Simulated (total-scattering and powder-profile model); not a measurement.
# CaNi₂ on a powder diffractometer, simulated

CaNi₂, cubic, space group Fd3̄m (No. 227); a = 7.125 Å (computed by DFT). The scan is simulated, not measured: kinematic lines for Cu Kα₁ and Kα₂ radiation, an instrument's peak width, crystallites of 25 nm and a microstrain of 0.02 %, a background and counting noise; each point is the mean of eight steps.

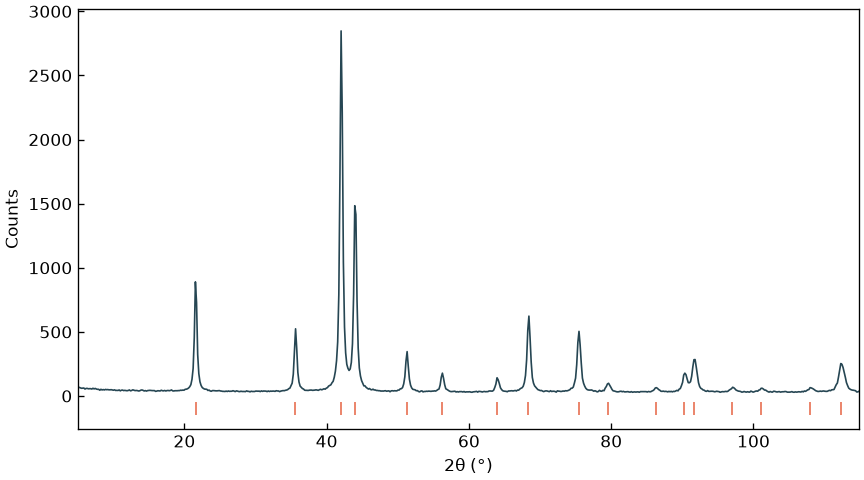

The ticks mark the lines that reach 0.4 % of the strongest; all 13 that reach 3 % of the strongest form maxima of their own. The highest peak, at 42.05°, is (311) with d = 2.148 Å. Kα₂ sets a second peak of half the height beside each line, 0.42° higher for (731) at 112.3°, where a line is 0.69° wide, so that the two merge.
